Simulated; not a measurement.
**Ba: a line through a two-coordinate scan**

One line of a two-coordinate grid on Ba (Fm-3m, No. 225; 1 atom in the cell): engineering shear strain yz is varied, at engineering shear strain xz = −22.0 %.

Program: an electronic-structure code. Level of theory: DFT PBE, scalar-relativistic, plane waves, PAW. These are calculated values, not measurements.

1 further run of the same task is left out (set aside as unsound or not needed).

## Step 1: The system as given

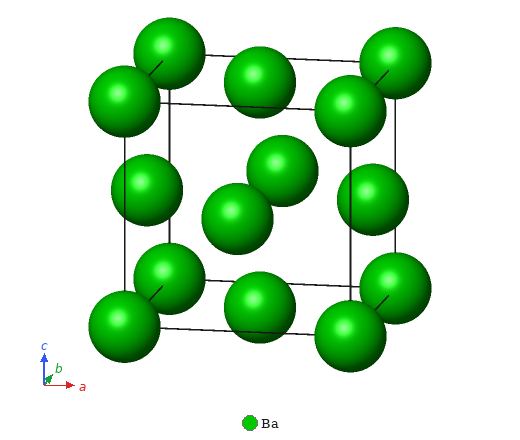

The starting structure, seen slightly off an axis (barium green). Atoms on the faces are drawn again on the opposite ones. The cell drawn here is the conventional one.

As a file:

```cif
data_structure
_symmetry_space_group_name_H-M 'P 1'
_symmetry_Int_Tables_number 1
_cell_length_a 4.4864
_cell_length_b 4.4864
_cell_length_c 4.4864
_cell_angle_alpha 60.000
_cell_angle_beta 60.000
_cell_angle_gamma 60.000
_cell_volume 63.85
loop_
_atom_site_label
_atom_site_type_symbol
_atom_site_fract_x
_atom_site_fract_y
_atom_site_fract_z
_atom_site_occupancy
Ba1 Ba 0.00000 0.00000 0.00000 1
```

It goes back to an entry of the Materials Project, which need not be the stable form.

It is the result of an earlier relaxation at this level (volume 63.85 Å³/atom; gap on the mesh: none (metal)).

## Step 2: What is varied

The energy is mapped over two homogeneous strains (x along [1 0 0], y along [0 1 0], z along [0 0 1] of the conventional cell).

- engineering shear strain xz: 9 values from −22.0 to 22.0 %
- engineering shear strain yz: 9 values from −22.0 to 22.0 %

Nothing else is relaxed (symmetry fixes all fractional coordinates). Energies count from the relaxed crystal. Points are written as (first, second).

## Step 3: Grid point (−22.0 %, −22.0 %)

File input.yaml:

```yaml
crystal:
  lattice:
    - [-0.3489565627, 2.8233758253, 2.8233758253]
    - [2.8233758253, -0.3489565627, 2.8233758253]
    - [3.172332388, 3.172332388, -0.6979131254]
  atoms:
    - { symbol: Ba, position: [0.0, 0.0, 0.0] }
basis:
  ecutwfc: 420
kpoints:
  mp_grid: { grid: [12, 12, 12] }
hamiltonian:
  xc: pbe
scf:
  occupations: { method: gaussian, width: 0.15 }
output:
  forces: true
  stress: true
  eigenvalues: true
  write_density: true
  write_potential: true
  elf: true
  volumetric_format: npy
```

On the command line:

```sh
$ dft run input.yaml --threads 1 --pin off --max-ram 2048MiB --backend cpu --events-out ev --progress --plain --runs-dir out
```

Standard output, cut to the lines that bear on the results:

```text
Warning: RAYON_NUM_THREADS=1 ignored (pool sized by the plan → 1); use --threads N
[...]
Pseudopotentials: kind: paw
Pseudopotential: Ba, paw, valence charge 10, recommended cutoff 420 eV (normal), Ba.paw
Functional definition: PBE
[...]
Crystal: 1 atoms, lattice volume = 62.306 Å³
Basis set: ecut = 420 eV, 1227 PW (Γ), exchange–correlation on 54×54×64 points (8 copies of the dense FFT grid, shifted against one another)
Bands: 9, of which v1, the nominal top of the filled ones, is band 5 counted from 1 (4 counted from 0)
Symmetry: 4 space group operations
Space group: C2/m (ITA 12), of the structure as read, at distance tolerance 4.0e-5 Å
k-points: 476 of 1728
[...]
SCF iter   1: F=—  HF=-5949.362563 eV  |F-HF|=—  |Δ(HF+E_count)|=         —  Δρ=1.72e-3  dr2=3.03e-3  ethr=1.77e-3  ⟨swp⟩=7.3  Hψ=41166  notcnv=0
[...]
SCF iter   6: F=-5949.362732 eV  HF=-5949.362732 eV  |F-HF|=2.93e-8  |Δ(HF+E_count)|=   1.38e-7  Δρ=6.07e-6  dr2=4.01e-8  ethr=1.00e-9  ⟨swp⟩=9.9  Hψ=36156  notcnv=0
[...]
SCF converged after 6 iterations
Free energy (F): -5949.362732 eV
[...]
E sigma→0 (E₀):  -5949.352420 eV
Entropy (-TS):   -0.020623 eV (-20.623 meV/atom)
Fermi energy:    5.886373 eV
[...]
--- Forces (eV/Å), atoms counted from 1 ---
  atom   1  Ba     0.00000000     0.00000000     0.00000000
[...]
--- Stress (GPa, compression-positive) ---
        0.164684      -0.664745       1.770708
       -0.664745       0.164684       1.770708
        1.770708       1.770708       1.139648
  P = ⅓ Tr σ = 0.4897 GPa (4.897 kbar)
--- Band table (eV; the first three rows and the last of 476) ---
  k-point 0: bands = ["-23.0262", "-8.0620", "-7.8867", "-7.8190", "3.2154", "6.5390", "7.0960", "9.0554", "9.7451"]
[...]
```

Wall time 21 s (1 thread of AMD EPYC 7R43 (Zen 3), shared host); peak memory 0.65 GiB.

Axes a, b and c in the maps are those of this run's conventional cell (a, b, c = 6.643, 4.486, 4.540 Å).

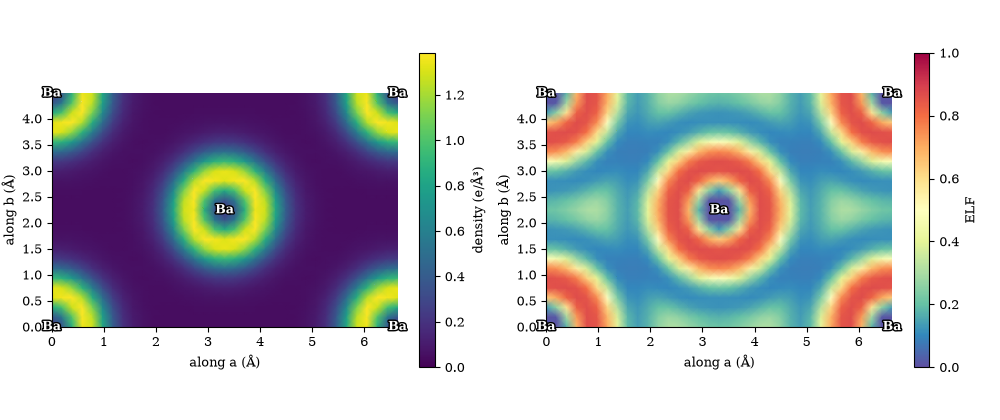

Density (left) and ELF (right) in a lattice plane of the grid's cell (edges 6.64 and 4.49 Å, at 0.000 of the third edge), which holds Ba. Only atoms in the plane are labelled. Both are smooth fields of the valence electrons: close to the nuclei they are not physical.

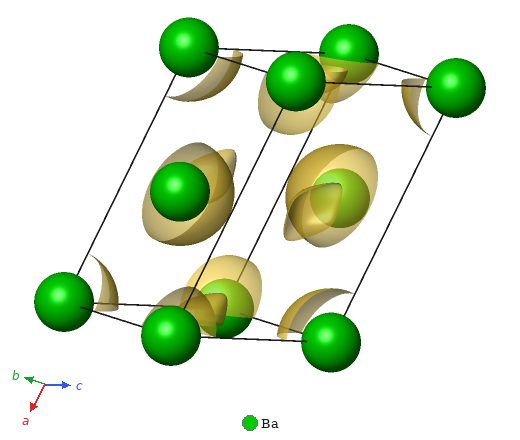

Surface of ELF = 0.57, drawn in one cell.

The highest ELF values outside the cores: 0.63 between the atoms, 3.2 Å from Ba.

That is 170 meV/atom from the zero.

## Step 4: The run at (−22.0 %, −16.5 %)

File input.yaml:

```yaml
crystal:
  lattice:
    - [-0.3489565627, 2.910614966, 2.910614966]
    - [2.8233758253, -0.261717422, 2.8233758253]
    - [3.172332388, 3.172332388, -0.6106739847]
  atoms:
    - { symbol: Ba, position: [0.0, 0.0, 0.0] }
basis:
  ecutwfc: 420
kpoints:
  mp_grid: { grid: [12, 12, 12] }
hamiltonian:
  xc: pbe
scf:
  occupations: { method: gaussian, width: 0.15 }
output:
  forces: true
  stress: true
  eigenvalues: true
```

On the command line:

```sh
$ dft run input.yaml --threads 1 --pin off --max-ram 2048MiB --backend cpu --events-out ev --progress --plain --runs-dir out
```

Standard output, cut to the lines that bear on the results:

```text
Warning: RAYON_NUM_THREADS=1 ignored (pool sized by the plan → 1); use --threads N
[...]
[... 3 set-up lines as earlier in the session ...]
[...]
Crystal: 1 atoms, lattice volume = 62.644 Å³
Basis set: ecut = 420 eV, 1237 PW (Γ), exchange–correlation on 60×54×64 points (8 copies of the dense FFT grid, shifted against one another)
Bands: 9, of which v1, the nominal top of the filled ones, is band 5 counted from 1 (4 counted from 0)
Symmetry: 2 space group operations
Space group: P-1 (ITA 2), of the structure as read, at distance tolerance 4.0e-5 Å
k-points: 868 of 1728
[...]
SCF iter   1: F=—  HF=-5949.396289 eV  |F-HF|=—  |Δ(HF+E_count)|=         —  Δρ=1.54e-3  dr2=2.34e-3  ethr=1.77e-3  ⟨swp⟩=7.4  Hψ=75623  notcnv=0
[...]
SCF iter   6: F=-5949.396481 eV  HF=-5949.396481 eV  |F-HF|=9.63e-9  |Δ(HF+E_count)|=   1.99e-7  Δρ=3.39e-6  dr2=7.01e-9  ethr=1.00e-9  ⟨swp⟩=6.3  Hψ=48634  notcnv=0
[...]
SCF converged after 6 iterations
Free energy (F): -5949.396481 eV
[...]
E sigma→0 (E₀):  -5949.386160 eV
Entropy (-TS):   -0.020642 eV (-20.642 meV/atom)
Fermi energy:    5.856158 eV
[...]
--- Forces (eV/Å), atoms counted from 1 ---
  atom   1  Ba     0.00000000     0.00000000     0.00000000
[...]
--- Stress (GPa, compression-positive) ---
        0.347803      -0.490680       1.960755
       -0.490680      -0.089490       1.275043
        1.960755       1.275043       0.921136
  P = ⅓ Tr σ = 0.3931 GPa (3.931 kbar)
--- Band table (eV; the first three rows and the last of 868) ---
  k-point 0: bands = ["-23.0523", "-8.0775", "-7.9473", "-7.8668", "3.1666", "6.6240", "7.1542", "8.8590", "9.6052"]
[...]
```

Wall time 28 s (1 thread of AMD EPYC 7R43 (Zen 3), shared host); peak memory 0.88 GiB.

On the map this point reads 136 meV/atom.

## Step 5: The run at (−22.0 %, −11.0 %)

Changes to input.yaml since step 4:

```diff
@@ -2,5 +2,5 @@
   lattice:
-    - [-0.3489565627, 2.910614966, 2.910614966]
-    - [2.8233758253, -0.261717422, 2.8233758253]
-    - [3.172332388, 3.172332388, -0.6106739847]
+    - [-0.3489565627, 2.9978541067, 2.9978541067]
+    - [2.8233758253, -0.1744782813, 2.8233758253]
+    - [3.172332388, 3.172332388, -0.523434844]
   atoms:
```

On the command line:

```sh
$ dft run input.yaml --threads 1 --pin off --max-ram 2048MiB --backend cpu --events-out ev --progress --plain --runs-dir out
```

Standard output, cut to the lines that bear on the results:

```text
Warning: RAYON_NUM_THREADS=1 ignored (pool sized by the plan → 1); use --threads N
[...]
[... 3 set-up lines as earlier in the session ...]
[...]
Crystal: 1 atoms, lattice volume = 62.885 Å³
Basis set: ecut = 420 eV, 1237 PW (Γ), exchange–correlation on 60×54×64 points (8 copies of the dense FFT grid, shifted against one another)
Bands: 9, of which v1, the nominal top of the filled ones, is band 5 counted from 1 (4 counted from 0)
[... 2 set-up lines as earlier in the session ...]
k-points: 868 of 1728
[...]
SCF iter   1: F=—  HF=-5949.419168 eV  |F-HF|=—  |Δ(HF+E_count)|=         —  Δρ=1.41e-3  dr2=1.77e-3  ethr=1.77e-3  ⟨swp⟩=7.4  Hψ=75673  notcnv=0
[...]
SCF iter   6: F=-5949.419416 eV  HF=-5949.419416 eV  |F-HF|=6.94e-9  |Δ(HF+E_count)|=   1.23e-7  Δρ=2.97e-6  dr2=5.74e-9  ethr=1.00e-9  ⟨swp⟩=6.0  Hψ=46934  notcnv=0
[...]
SCF converged after 6 iterations
Free energy (F): -5949.419416 eV
[...]
E sigma→0 (E₀):  -5949.409040 eV
Entropy (-TS):   -0.020752 eV (-20.752 meV/atom)
Fermi energy:    5.835946 eV
[...]
--- Forces (eV/Å), atoms counted from 1 ---
  atom   1  Ba     0.00000000     0.00000000     0.00000000
[...]
--- Stress (GPa, compression-positive) ---
        0.496529      -0.323507       2.097799
       -0.323507      -0.276444       0.821686
        2.097799       0.821686       0.755558
  P = ⅓ Tr σ = 0.3252 GPa (3.252 kbar)
--- Band table (eV; the first three rows and the last of 868) ---
  k-point 0: bands = ["-23.0709", "-8.0842", "-8.0003", "-7.8925", "3.1325", "6.7102", "7.1732", "8.7384", "9.4922"]
[...]
```

Run time: 29 s. Hardware: 1 thread of AMD EPYC 7R43 (Zen 3), shared host; peak memory 0.87 GiB.

On the map this point reads 113 meV/atom.

## Step 6: The run at (−22.0 %, −5.5 %)

Changes to input.yaml since step 5:

```diff
@@ -2,5 +2,5 @@
   lattice:
-    - [-0.3489565627, 2.9978541067, 2.9978541067]
-    - [2.8233758253, -0.1744782813, 2.8233758253]
-    - [3.172332388, 3.172332388, -0.523434844]
+    - [-0.3489565627, 3.0850932473, 3.0850932473]
+    - [2.8233758253, -0.0872391407, 2.8233758253]
+    - [3.172332388, 3.172332388, -0.4361957034]
   atoms:
```

On the command line:

```sh
$ dft run input.yaml --threads 1 --pin off --max-ram 2048MiB --backend cpu --events-out ev --progress --plain --runs-dir out
```

Standard output, cut to the lines that bear on the results:

```text
Warning: RAYON_NUM_THREADS=1 ignored (pool sized by the plan → 1); use --threads N
[...]
[... 3 set-up lines as earlier in the session ...]
[...]
Crystal: 1 atoms, lattice volume = 63.030 Å³
Basis set: ecut = 420 eV, 1239 PW (Γ), exchange–correlation on 60×54×64 points (8 copies of the dense FFT grid, shifted against one another)
Bands: 9, of which v1, the nominal top of the filled ones, is band 5 counted from 1 (4 counted from 0)
[... 2 set-up lines as earlier in the session ...]
k-points: 868 of 1728
[...]
SCF iter   1: F=—  HF=-5949.432398 eV  |F-HF|=—  |Δ(HF+E_count)|=         —  Δρ=1.35e-3  dr2=1.45e-3  ethr=1.77e-3  ⟨swp⟩=7.4  Hψ=75620  notcnv=0
[...]
SCF iter   6: F=-5949.432713 eV  HF=-5949.432713 eV  |F-HF|=6.28e-9  |Δ(HF+E_count)|=   9.27e-8  Δρ=2.85e-6  dr2=5.37e-9  ethr=1.00e-9  ⟨swp⟩=6.0  Hψ=46609  notcnv=0
[...]
SCF converged after 6 iterations
Free energy (F): -5949.432713 eV
[...]
E sigma→0 (E₀):  -5949.422373 eV
Entropy (-TS):   -0.020679 eV (-20.679 meV/atom)
Fermi energy:    5.823905 eV
[...]
--- Forces (eV/Å), atoms counted from 1 ---
  atom   1  Ba     0.00000000     0.00000000     0.00000000
[...]
--- Stress (GPa, compression-positive) ---
        0.596209      -0.161015       2.182413
       -0.161015      -0.385305       0.404929
        2.182413       0.404929       0.659951
  P = ⅓ Tr σ = 0.2903 GPa (2.903 kbar)
--- Band table (eV; the first three rows and the last of 868) ---
  k-point 0: bands = ["-23.0823", "-8.0826", "-8.0384", "-7.9068", "3.1123", "6.7825", "7.1612", "8.6810", "9.4221"]
[...]
```

Run time: 28 s. Hardware: 1 thread of AMD EPYC 7R43 (Zen 3), shared host; peak memory 0.88 GiB.

That is 100 meV/atom from the zero.

## Step 7: Grid point (−22.0 %, 0.0 %)

Changes to input.yaml since step 6:

```diff
@@ -2,5 +2,5 @@
   lattice:
-    - [-0.3489565627, 3.0850932473, 3.0850932473]
-    - [2.8233758253, -0.0872391407, 2.8233758253]
-    - [3.172332388, 3.172332388, -0.4361957034]
+    - [-0.3489565627, 3.172332388, 3.172332388]
+    - [2.8233758253, 0.0, 2.8233758253]
+    - [3.172332388, 3.172332388, -0.3489565627]
   atoms:
```

On the command line:

```sh
$ dft run input.yaml --threads 1 --pin off --max-ram 2048MiB --backend cpu --events-out ev --progress --plain --runs-dir out
```

Standard output, cut to the lines that bear on the results:

```text
Warning: RAYON_NUM_THREADS=1 ignored (pool sized by the plan → 1); use --threads N
[...]
[... 3 set-up lines as earlier in the session ...]
[...]
Crystal: 1 atoms, lattice volume = 63.078 Å³
Basis set: ecut = 420 eV, 1237 PW (Γ), exchange–correlation on 64×54×64 points (8 copies of the dense FFT grid, shifted against one another)
Bands: 9, of which v1, the nominal top of the filled ones, is band 5 counted from 1 (4 counted from 0)
Symmetry: 8 space group operations
Space group: Immm (ITA 71), of the structure as read, at distance tolerance 4.0e-5 Å
k-points: 280 of 1728
[...]
SCF iter   1: F=—  HF=-5949.436767 eV  |F-HF|=—  |Δ(HF+E_count)|=         —  Δρ=1.33e-3  dr2=1.36e-3  ethr=1.77e-3  ⟨swp⟩=7.3  Hψ=24265  notcnv=0
[...]
SCF iter   6: F=-5949.437099 eV  HF=-5949.437099 eV  |F-HF|=5.62e-9  |Δ(HF+E_count)|=   8.40e-8  Δρ=2.70e-6  dr2=4.99e-9  ethr=1.00e-9  ⟨swp⟩=5.9  Hψ=14866  notcnv=0
[...]
SCF converged after 6 iterations
Free energy (F): -5949.437099 eV
[...]
E sigma→0 (E₀):  -5949.426845 eV
Entropy (-TS):   -0.020510 eV (-20.510 meV/atom)
Fermi energy:    5.819660 eV
[...]
--- Forces (eV/Å), atoms counted from 1 ---
  atom   1  Ba    -0.00000000     0.00000000    -0.00000000
[...]
--- Stress (GPa, compression-positive) ---
        0.631785      -0.000000       2.211925
       -0.000000      -0.418866      -0.000000
        2.211925      -0.000000       0.631785
  P = ⅓ Tr σ = 0.2816 GPa (2.816 kbar)
--- Band table (eV; the first three rows and the last of 280) ---
  k-point 0: bands = ["-23.0862", "-8.0770", "-8.0562", "-7.9115", "3.1056", "6.8133", "7.1493", "8.6655", "9.3985"]
[...]
```

Run time: 8.8 s. Hardware: 1 thread of AMD EPYC 7R43 (Zen 3), shared host; peak memory 0.58 GiB.

On the map this point reads 95 meV/atom.

## Step 8: What came out

| engineering shear strain yz (%) | step | energy (meV/atom) | slope (meV/atom per %) | pressure (GPa) |
| --- | --- | --- | --- | --- |
| −22.0 | 3 | 170 | −7.2 | 0.49 |
| −16.5 | 4 | 136 | −5.1 | 0.39 |
| −11.0 | 5 | 113 | −3.3 | 0.33 |
| −5.5 | 6 | 100 | −1.6 | 0.29 |
| 0.0 | 7 | 95 | 0.0 | 0.28 |
| 5.5 | – | 100 | 1.6 | 0.29 |
| 11.0 | – | 113 | 3.3 | 0.33 |
| 16.5 | – | 136 | 5.1 | 0.39 |
| 22.0 | – | 170 | 7.2 | 0.49 |

Energies count from the relaxed crystal. Rows without a step come from runs not printed here or follow by symmetry. Slopes come from the forces (and the stress, where the cell changes), not from differences of energies.

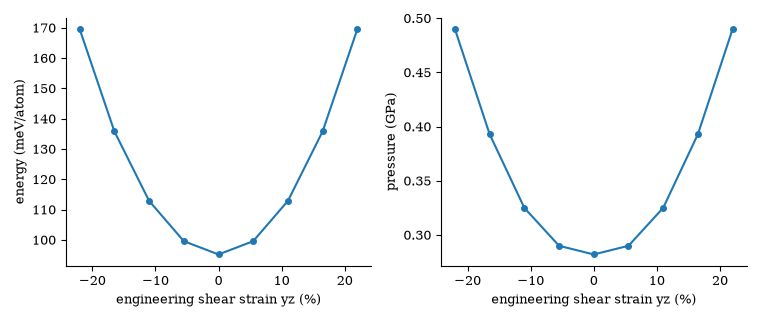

Energy and pressure along the line.

**Reading.** The lowest point of the line is at 0.0 %, 95 meV/atom from the zero. A fit to energies and slopes at the lowest point and its two neighbours puts the minimum at 0.00 %, with a curvature of about 0.29 meV/atom per %². Divided by the reference volume, that is a stiffness of about 7.3 GPa for this pattern of strain. The highest point computed, at −22.0 %, lies 74 meV/atom above the lowest. This is one cut through a surface in two coordinates; the map's lowest point lies off it.
